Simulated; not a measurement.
# Counting the atoms in a cell of InPd

InPd (space group Pm3̄m, No. 221), with a = 3.247 Å. Cell and atoms were relaxed with PBEsol.

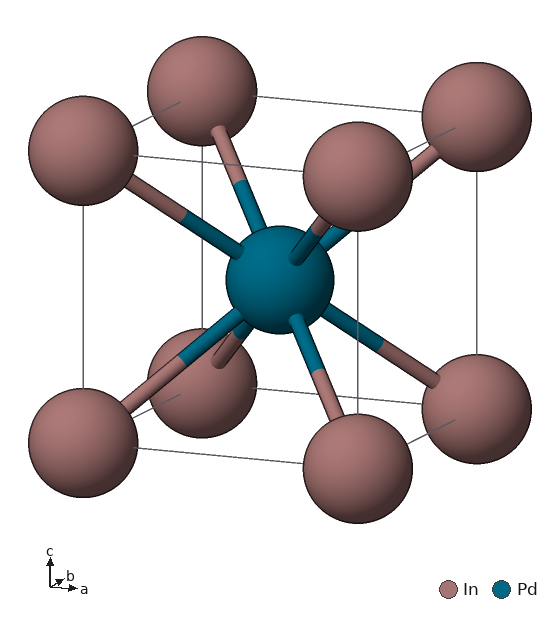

The picture shows more atoms than one cell owns: a corner is shared by eight cells, an edge by four and a face by two. That gives:

```
element        place  drawn  share of each  atoms
     In  at a corner      8            1/8      1
     Pd       inside      1              1      1
```

So the cell holds 1 In and 1 Pd, which is one formula unit of InPd.

Its volume is 34.25 Å³ and the atoms in it weigh 221.24 u, so the density is 221.24 × 1.6605 / 34.25 = 10.73 g/cm³.

Run time: 11 s on 1 thread of Intel Xeon 6975P-C (Granite Rapids), shared host (cell relaxation, PBEsol, InPd, 2 atoms, k-mesh 12×12×12, cutoff 420 eV).
